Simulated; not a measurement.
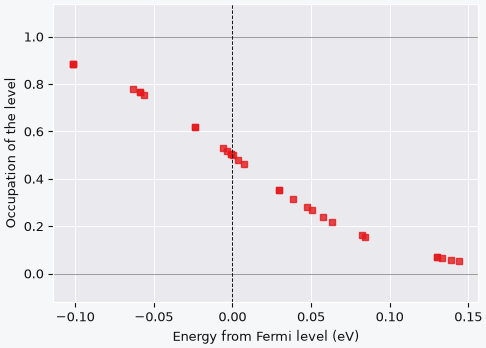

Occupations of the one-electron levels of the k mesh against their energy, from a run on Cs$_{2}$LiTaF$_{6}$, space group Fm-3m, 10 atoms in the cell, with the program.

**Name the smearing function and its width.**

Fermi-Dirac smearing with a width of 0.05 eV. The occupations stay between 0 and 1 and have long exponential tails; the slope at the Fermi level is 1/(4 × width).

The run behind this (10 atoms in its input) took 39 s (wall time) on one thread of Arm Neoverse V1. The host was shared, so the time is rough. The program was a development build.
